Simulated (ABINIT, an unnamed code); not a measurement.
# GaS (P6_3/mmc): zone-centre phonons, part 2 of 3

Which modes does GaS (P6_3/mmc) have at the zone centre?

ABINIT 10.8.3; DFT LDA, scalar-relativistic, plane waves, HGH norm-conserving pseudopotentials.

So far. Step 2 (Relaxation): The volume changes by -3.2 % from the cell with which this run began. Step 3 (Ground state): The cell stands at -0.48 GPa: the relaxation ran with a smoothed and higher cutoff and on another k mesh. The relaxed cell has a = 3.493, c = 15.123 Å (conventional setting).

## (5) Linear response at Γ

The derivative of the wavefunctions by k comes first, since the response to a field is built on it; then the field and the displacements that symmetry doesn't supply are solved at q = 0.

It reads the wavefunctions written in step 3.

Input file dfpt_gamma.abi:

```
ndtset 2

# common to the responses
getwfk_filepath "gso_WFK"
kptopt 2
nqpt 1
qpt 0.0 0.0 0.0
asr 0
chneut 0

# d/dk
rfelfd1 2
rfdir1 1 1 1
iscf1 -3
tolwfr1 1.0d-20

# displacements, field
rfphon2 1
rfatpol2 1 8
rfdir2 1 1 1
rfelfd2 3
getddk2 1
tolvrs2 1.0d-10
prtwf2 0

# basis, mesh and filling
ecut 24.0
ixc 7
ngkpt 6 6 2
nshiftk 1
shiftk 0.0 0.0 0.5
istwfk *1
occopt 1
nband 18
nstep 100
diemac 9.0
prtebands 0
prtgsr 0
useylm 1

# cell and atoms
acell 6.600164251 6.600164251 28.57903014
rprim 
    1.0 0.0 0.0
    -0.5 0.8660254038 0.0
    0.0 0.0 1.0
ntypat 2
znucl 31 16
natom 8
typat 1 1 1 1 2 2 2 2
xred 
    1/3 2/3 0.1719467813
    2/3 1/3 0.6719467813
    1/3 2/3 0.3280532187
    2/3 1/3 0.8280532187
    1/3 2/3 0.6022301180
    2/3 1/3 0.1022301180
    1/3 2/3 0.8977698820
    2/3 1/3 0.3977698820
pp_dirpath "./pseudo"
pseudos "Ga.hgh, S.hgh"
```

Launch:

```
> OMP_NUM_THREADS=1 mpirun -n 4 abinit dfpt_gamma.abi > dfpt_gamma.log
```

Numbers of over 12 decimals in the logs are rounded to 6 here.

dfpt_gamma.abo, the main output file:

```text
[banners, grids, parts of the stress and lines that vanish by symmetry left out]
- input  file    -> dfpt_gamma.abi
- output file    -> dfpt_gamma.abo
- root for input  files -> dfpt_gammai
[...]
DATASET    1 : space group P6_3/m m c (#194); Bravais hP (primitive hexag.)
[...]
nfft =      115200          nkpt =          36
[...]
DATASET    2 : space group P6_3/m m c (#194); Bravais hP (primitive hexag.)
[...]
nfft =      115200          nkpt =          36
[...]
== DATASET  1 ==================================================================
[...]
cutoff_energies: {ecut:  24.0, pawecutdg:  -1.0, }
[...]
Exchange-correlation functional for the present dataset will be:
  LDA: Perdew-Wang 92 LSD fit to Ceperley-Alder data - ixc=7
[...]
- 16.00000   6.00000     10605                znucl, zion, pspdat
[...]
Perturbation : derivative vs k along direction   1
[...]
-ETOT  1  -43.031943880866     -4.303E+01 1.950E-01 0.000E+00
 ETOT  2  -43.111807380100     -7.986E-02 9.055E-04 0.000E+00
 ETOT  3  -43.112103836320     -2.965E-04 5.321E-06 0.000E+00
 ETOT  4  -43.112105502344     -1.666E-06 4.721E-08 0.000E+00
 ETOT  5  -43.112105514356     -1.201E-08 5.189E-10 0.000E+00
[...]
At SCF step   11   max residual=  9.92E-21 < tolwfr=  1.00E-20 =>converged.
[...]
Perturbation : derivative vs k along direction   2
[...]
-ETOT  1  -43.033936424838     -4.303E+01 2.460E-01 0.000E+00
[...]
At SCF step   11   max residual=  9.92E-21 < tolwfr=  1.00E-20 =>converged.
[...]
Perturbation : derivative vs k along direction   3
[...]
-ETOT  1  -1.690222     -1.690E+00 7.231E-03 0.000E+00
[...]
At SCF step   13   max residual=  9.96E-21 < tolwfr=  1.00E-20 =>converged.
[...]
1        1       3.0828548828   -0.0000000000
     1        2      -1.0679322579   -0.0000000000
     1        3       0.0000000000    0.0000000000
     2        1      -1.0679322579   -0.0000000000
     2        2       1.8497129297    0.0000000000
     2        3       0.0000000000    0.0000000000
     3        1       0.0000000000    0.0000000000
     3        2       0.0000000000    0.0000000000
     3        3       1.6767663550    0.0000000000
[...]
== DATASET  2 ==================================================================
[...]
cutoff_energies: {ecut:  24.0, pawecutdg:  -1.0, }
[...]
Exchange-correlation functional for the present dataset will be:
  LDA: Perdew-Wang 92 LSD fit to Ceperley-Alder data - ixc=7
[...]
Perturbation : displacement of atom   1   along direction   1
[...]
-ETOT  1   4.736042     -2.782E+01 2.059E-02 3.123E+03
[...]
At SCF step   11       vres2   =  2.06E-11 < tolvrs=  1.00E-10 =>converged.
[...]
Perturbation : displacement of atom   1   along direction   3
[...]
-ETOT  1   6669.6778156657      5.662E+03 6.409E+00 1.678E+08
[...]
At SCF step   18       vres2   =  6.20E-11 < tolvrs=  1.00E-10 =>converged.
[...]
Perturbation : displacement of atom   5   along direction   1
[...]
-ETOT  1   76.578063514269     -1.974E+02 4.667E-01 1.096E+05
[...]
At SCF step   11       vres2   =  3.07E-11 < tolvrs=  1.00E-10 =>converged.
[...]
Perturbation : displacement of atom   5   along direction   3
[...]
-ETOT  1   33285.010962837      2.685E+04 2.509E+01 7.228E+08
[...]
At SCF step   19       vres2   =  1.39E-11 < tolvrs=  1.00E-10 =>converged.
[...]
Perturbation : homogeneous electric field along direction   1
[...]
-ETOT  1  -615.79835354976     -6.158E+02 7.523E+00 6.300E+04
[...]
At SCF step   13       vres2   =  5.11E-12 < tolvrs=  1.00E-10 =>converged.
[...]
Perturbation : homogeneous electric field along direction   3
[...]
-ETOT  1  -6.260735     -6.261E+00 5.358E-01 7.791E+04
[...]
ETOT 10  -18.336566752261     -5.610E-12 3.830E-13 1.136E-09
 ETOT 11  -18.336566752261      1.386E-13 1.444E-15 5.201E-12
 At SCF step   11       vres2   =  5.20E-12 < tolvrs=  1.00E-10 =>converged.
[...]
Dielectric tensor, in cartesian coordinates,
[...]
1   10   1   10         7.3599465212        -0.0000000000
   1   10   2   10        -0.0000000000        -0.0000000000
   1   10   3   10        -0.0000000000        -0.0000000000
   2   10   1   10        -0.0000000000        -0.0000000000
   2   10   2   10         7.3599465214        -0.0000000000
   2   10   3   10        -0.0000000000        -0.0000000000
   3   10   1   10        -0.0000000000        -0.0000000000
   3   10   2   10        -0.0000000000        -0.0000000000
   3   10   3   10         5.4215599770        -0.0000000000
  Effective charges, in cartesian coordinates,
[...]
1    1   1   10         2.1371724846         0.0000000000
   2    1   1   10         0.0000000000         0.0000000000
   3    1   1   10         0.0000000000         0.0000000000
   1    2   1   10         2.1371724846         0.0000000000
   2    2   1   10         0.0000000000         0.0000000000
[...]
Effective charges, in cartesian coordinates,
[...]
2   10   1    8         0.0000000000         0.0000000000
   3   10   1    8         0.0000000000         0.0000000000
   1   10   2    8        -0.0000000000         0.0000000000
   2   10   2    8        -2.2886161346         0.0000000000
   3   10   2    8         0.0000000000         0.0000000000
   1   10   3    8         0.0000000000         0.0000000000
   2   10   3    8         0.0000000000         0.0000000000
   3   10   3    8        -0.9688970544         0.0000000000
  Phonon wavevector (reduced coordinates) :  0.00000  0.00000  0.00000
 Phonon energies in Hartree :
[...]
Phonon frequencies in cm-1    :
-  2.684865E+00  2.684866E+00  3.109793E+00  2.262419E+01  2.262419E+01
-  4.280574E+01  7.471636E+01  7.471636E+01  7.707217E+01  7.707217E+01
-  1.822102E+02  1.885202E+02  2.931262E+02  2.931262E+02  2.937543E+02
-  2.937543E+02  2.974308E+02  2.974308E+02  2.980916E+02  2.980916E+02
-  3.286261E+02  3.451291E+02  3.702964E+02  3.712097E+02
  Phonon at Gamma, with non-analyticity in the
[...]
Phonon energies in Hartree :
[...]
Phonon frequencies in cm-1    :
-  2.684865E+00  3.109793E+00  5.773128E+00  2.262419E+01  2.262419E+01
-  4.280574E+01  7.471636E+01  7.471636E+01  7.707217E+01  7.707217E+01
-  1.822102E+02  1.885202E+02  2.931262E+02  2.931262E+02  2.937543E+02
-  2.937543E+02  2.974308E+02  2.980916E+02  2.980916E+02  3.286261E+02
-  3.451291E+02  3.560133E+02  3.702964E+02  3.712097E+02
  Phonon at Gamma, with non-analyticity in the
[...]
Phonon energies in Hartree :
[...]
Phonon frequencies in cm-1    :
-  2.684866E+00  3.109793E+00  5.773128E+00  2.262419E+01  2.262419E+01
-  4.280574E+01  7.471636E+01  7.471636E+01  7.707217E+01  7.707217E+01
-  1.822102E+02  1.885202E+02  2.931262E+02  2.931262E+02  2.937543E+02
-  2.937543E+02  2.974308E+02  2.980916E+02  2.980916E+02  3.286261E+02
-  3.451291E+02  3.560133E+02  3.702964E+02  3.712097E+02
  Phonon at Gamma, with non-analyticity in the
[...]
Phonon energies in Hartree :
[...]
Phonon frequencies in cm-1    :
-  2.684865E+00  2.684866E+00  3.109794E+00  2.262419E+01  2.262419E+01
-  4.280574E+01  7.471636E+01  7.471636E+01  7.707217E+01  7.707217E+01
-  1.822102E+02  1.885202E+02  2.931262E+02  2.931262E+02  2.937543E+02
-  2.937543E+02  2.974308E+02  2.974308E+02  2.980916E+02  2.980916E+02
-  3.430823E+02  3.451291E+02  3.702964E+02  3.712097E+02
[...]
fcart2     0.0000000000E+00  0.0000000000E+00  0.0000000000E+00
           strten2     0.0000000000E+00  0.0000000000E+00  0.0000000000E+00
================================================================================
```

Numbers from this step:

- miss of the charge sum rule: 0.6058 e
- largest acoustic frequency at the zone centre before the sum rule: 3.11 cm⁻¹
- highest optical zone-centre mode (no LO-TO term): 371.2 cm⁻¹
- lowest optical zone-centre mode: 22.62 cm⁻¹
- mean high-frequency dielectric constant: 6.714
- largest Born charge in size (third of the trace): 1.849 e

Born charge (rows field, columns displacement), before the sum rule (e), principal values of the symmetric part by kind of site:

```csv
atom,atoms with these values,low,middle,high,mean
Ga1,4,0.97,2.14,2.14,1.75
S5,4,-2.29,-2.29,-0.97,-1.85
```

In full for S5:

```
-2.29  0.00  0.00
 0.00 -2.29  0.00
 0.00  0.00 -0.97
```

High-frequency dielectric tensor:

```
7.36 0.00 0.00
0.00 7.36 0.00
0.00 0.00 5.42
```

The acoustic modes at Γ come out as far as 3.1 cm⁻¹ from zero, where they should vanish, a small numerical error; the Born charges miss their sum rule by 0.61 e, too much: mesh or cutoff is short for the field response.

## (6) Modes with the sum rule

anaddb reads the merged derivatives, imposes the acoustic sum rule and charge neutrality, and adds the LO-TO term along chosen directions.

Input file anaddb.abi:

```
ddb_filepath "gamma_DDB"
output_file "anaddb.abo"
outdata_prefix "anaddb"
asr 1
chneut 1
enunit 2
eivec 1
nph1l 1
qph1l 0.0 0.0 0.0 1.0
dieflag 1
nph2l 3
qph2l 
    1.0 0.0 0.0 0.0
    0.0 0.0 1.0 0.0
    1.0 1.0 1.0 0.0
```

Input file mrgddb.in:

```
gamma_DDB
merged
2
dfpt_gammao_DS2_DDB
gso_DDB
```

Launch:

```
> mrgddb < mrgddb.in > mrgddb.log
> OMP_NUM_THREADS=1 anaddb anaddb.abi > anaddb.log
```

anaddb.abo, the main output file:

```text
[banners, grids, parts of the stress and lines that vanish by symmetry left out]
-outvars_anaddb: echo values of input variables ----------------------

 Flags :
[...]
Dielectric Tensor and Effective Charges
[...]
Effective charge tensors after
[...]
Phonon wavevector (reduced coordinates) :  0.00000  0.00000  0.00000
 Phonon energies in Hartree :
[...]
Phonon energies in meV     :
-  0.000000E+00  0.000000E+00  0.000000E+00  2.785571E+00  2.785571E+00
-  5.293835E+00  9.258062E+00  9.258062E+00  9.550420E+00  9.550420E+00
-  2.258549E+01  2.336817E+01  3.633958E+01  3.633958E+01  3.641743E+01
-  3.641743E+01  3.687344E+01  3.687344E+01  3.695535E+01  3.695535E+01
-  4.074040E+01  4.278663E+01  4.590850E+01  4.602166E+01
 Phonon frequencies in cm-1    :
-  0.000000E+00  0.000000E+00  0.000000E+00  2.246715E+01  2.246715E+01
-  4.269766E+01  7.467131E+01  7.467131E+01  7.702934E+01  7.702934E+01
-  1.821643E+02  1.884770E+02  2.930985E+02  2.930985E+02  2.937264E+02
-  2.937264E+02  2.974043E+02  2.974043E+02  2.980650E+02  2.980650E+02
-  3.285935E+02  3.450974E+02  3.702770E+02  3.711897E+02
 Phonon frequencies in Thz     :
-  0.000000E+00  0.000000E+00  0.000000E+00  6.735481E-01  6.735481E-01
-  1.280043E+00  2.238589E+00  2.238589E+00  2.309281E+00  2.309281E+00
-  5.461147E+00  5.650398E+00  8.786871E+00  8.786871E+00  8.805696E+00
-  8.805696E+00  8.915958E+00  8.915958E+00  8.935764E+00  8.935764E+00
-  9.850984E+00  1.034576E+01  1.110063E+01  1.112799E+01
 Phonon energies in Kelvin  :
-  0.000000E+00  0.000000E+00  0.000000E+00  3.232521E+01  3.232521E+01
-  6.143240E+01  1.074353E+02  1.074353E+02  1.108280E+02  1.108280E+02
-  2.620937E+02  2.711763E+02  4.217033E+02  4.217033E+02  4.226067E+02
-  4.226067E+02  4.278985E+02  4.278985E+02  4.288490E+02  4.288490E+02
-  4.727727E+02  4.965182E+02  5.327460E+02  5.340592E+02
[...]
-  1  0.00000000E+00  0.00000000E+00  1.16075224E-03
-     0.00000000E+00  0.00000000E+00  0.00000000E+00
-  2  0.00000000E+00  0.00000000E+00  1.16075224E-03
-     0.00000000E+00  0.00000000E+00  0.00000000E+00
-  3  0.00000000E+00  0.00000000E+00  1.16075224E-03
-     0.00000000E+00  0.00000000E+00  0.00000000E+00
-  4  0.00000000E+00  0.00000000E+00  1.16075224E-03
-     0.00000000E+00  0.00000000E+00  0.00000000E+00
-  5  0.00000000E+00  0.00000000E+00  1.16075224E-03
-     0.00000000E+00  0.00000000E+00  0.00000000E+00
-  6  0.00000000E+00  0.00000000E+00  1.16075224E-03
-     0.00000000E+00  0.00000000E+00  0.00000000E+00
-  7  0.00000000E+00  0.00000000E+00  1.16075224E-03
-     0.00000000E+00  0.00000000E+00  0.00000000E+00
-  8  0.00000000E+00  0.00000000E+00  1.16075224E-03
-     0.00000000E+00  0.00000000E+00  0.00000000E+00
[...]
-  1  0.00000000E+00 -1.16075224E-03  0.00000000E+00
-     0.00000000E+00  0.00000000E+00  0.00000000E+00
-  2  0.00000000E+00 -1.16075224E-03  0.00000000E+00
-     0.00000000E+00  0.00000000E+00  0.00000000E+00
[...]
-     0.00000000E+00  0.00000000E+00  0.00000000E+00
[...]
-     0.00000000E+00  0.00000000E+00  0.00000000E+00
[...]
-     0.00000000E+00  0.00000000E+00  0.00000000E+00
[...]
-     0.00000000E+00  0.00000000E+00  0.00000000E+00
[...]
-  7  0.00000000E+00  1.74417419E-03  0.00000000E+00
-     0.00000000E+00  0.00000000E+00  0.00000000E+00
-  8  0.00000000E+00  1.74417419E-03  0.00000000E+00
-     0.00000000E+00  0.00000000E+00  0.00000000E+00
[...]
-  1  7.53590532E-04  0.00000000E+00  0.00000000E+00
-     0.00000000E+00  0.00000000E+00  0.00000000E+00
-  2  7.53590532E-04  0.00000000E+00  0.00000000E+00
-     0.00000000E+00  0.00000000E+00  0.00000000E+00
-  3 -7.53590532E-04  0.00000000E+00  0.00000000E+00
-     0.00000000E+00  0.00000000E+00  0.00000000E+00
-  4 -7.53590532E-04  0.00000000E+00  0.00000000E+00
-     0.00000000E+00  0.00000000E+00  0.00000000E+00
[...]
-     1          0.000000     0.000000    -0.000000     0.000000
-     2          0.000000    -0.000000    -0.000000     0.000000
-     3          0.000000     0.000000     0.000000     0.000000
-     4         -0.000000     0.000000    -0.000000     0.000000
[...]
-   1     Real    0.0000E+00  0.0000E+00  0.0000E+00  0.0000E+00  0.0000E+00  0.0000E+00  0.0000E+00
[...]
-   2     Real    0.0000E+00  0.0000E+00  0.0000E+00  0.0000E+00  0.0000E+00  0.0000E+00  0.0000E+00
[...]
-   3     Real    0.0000E+00  0.0000E+00  0.0000E+00  0.0000E+00  0.0000E+00  0.0000E+00  0.0000E+00
[...]
-   4     Real    0.0000E+00  0.0000E+00  0.0000E+00  0.0000E+00  0.0000E+00  0.0000E+00  0.0000E+00
[...]
-  19     Real    0.0000E+00  0.0000E+00  0.0000E+00  0.0000E+00  0.0000E+00  0.0000E+00  0.0000E+00
[...]
-  20     Real    0.0000E+00  0.0000E+00  0.0000E+00  0.0000E+00  0.0000E+00  0.0000E+00  0.0000E+00
[...]
Phonon at Gamma, with non-analyticity in the
[...]
Phonon energies in Hartree :
[...]
Phonon energies in meV     :
[...]
Phonon frequencies in cm-1    :
[...]
Phonon frequencies in Thz     :
[...]
Phonon energies in Kelvin  :
[...]
Phonon at Gamma, with non-analyticity in the
[...]
Phonon energies in Hartree :
[...]
Phonon energies in meV     :
[...]
Phonon frequencies in cm-1    :
[...]
Phonon frequencies in Thz     :
[...]
Phonon energies in Kelvin  :
[...]
Phonon at Gamma, with non-analyticity in the
[...]
Phonon energies in Hartree :
[...]
Phonon energies in meV     :
[...]
Phonon frequencies in cm-1    :
[...]
Phonon frequencies in Thz     :
[...]
Phonon energies in Kelvin  :
[...]
-  2.620937E+02  2.711763E+02  4.217033E+02  4.217033E+02  4.226067E+02
-  4.226067E+02  4.278985E+02  4.288490E+02  4.288490E+02  4.647278E+02
[...]
-  7  1.71847123E-03  0.00000000E+00  0.00000000E+00
-     0.00000000E+00  0.00000000E+00  0.00000000E+00
-  8 -1.71847123E-03  0.00000000E+00  0.00000000E+00
-     0.00000000E+00  0.00000000E+00  0.00000000E+00
[...]
Direction                     Dielectric constant
[...]
0.00000   0.00000   1.00000      5.90909003
   1.00000   1.00000   1.00000      8.94649888
-
```

This step gave:

```yaml
lowest_optical_zone_centre_mode: 22.47 cm⁻¹
mean_static_dielectric_constant: 8.947
highest_mode_moved_by_the_lo_to_term: 354.6 cm⁻¹
```

No LO-TO term; unit eigenvectors of the mass-weighted matrix, from anaddb's displacements. Modes at Γ, with each element's share of the kinetic energy:

| mode | frequency (cm⁻¹) | Ga % | S % |
| --- | --- | --- | --- |
| 1 | 0.0 | 69 | 31 |
| 2 | 0.0 | 69 | 31 |
| 3 | 0.0 | 69 | 31 |
| 4 | 22.5 | 69 | 31 |
| 5 | 22.5 | 69 | 31 |
| 6 | 42.7 | 70 | 30 |
| 7 | 74.7 | 71 | 29 |
| 8 | 74.7 | 71 | 29 |
| 9 | 77.0 | 71 | 29 |
| 10 | 77.0 | 71 | 29 |
| 11 | 182.2 | 46 | 54 |
| 12 | 188.5 | 48 | 52 |
| 13 | 293.1 | 29 | 71 |
| 14 | 293.1 | 29 | 71 |
| 15 | 293.7 | 29 | 71 |
| 16 | 293.7 | 29 | 71 |
| 17 | 297.4 | 31 | 69 |
| 18 | 297.4 | 31 | 69 |
| 19 | 298.1 | 31 | 69 |
| 20 | 298.1 | 31 | 69 |
| 21 | 328.6 | 31 | 69 |
| 22 | 345.1 | 30 | 70 |
| 23 | 370.3 | 54 | 46 |
| 24 | 371.2 | 52 | 48 |

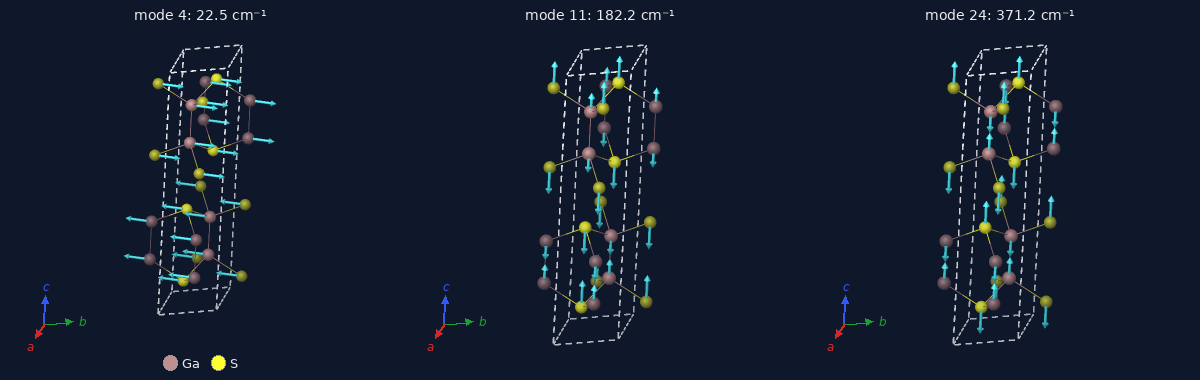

Displacement patterns of modes 4, 11 and 24 at Γ; arrows are exaggerated. Some periodic images of atoms are drawn too.

Static dielectric tensor (ions relaxed, fixed cell):

```
10.47  0.00  0.00
 0.00 10.47  0.00
 0.00  0.00  5.91
```

Before neutrality was imposed the Born charges missed it by 0.61 e, so ε₀, the LO modes and the intensities above are not converged in mesh or cutoff.

[end of part 2 of 3]

[Host names and launcher messages were left out of these logs when they were recorded.]

[Logs are printed without paths, hosts, clocks, repeated set-up lines and the standing remarks that a program may print on its own settings, such as how far it seeks lower states.]

[Hosts, paths, dates, database ids (printed as entryN), source tags and the programs' standing remarks are cut or masked in the printed files.]
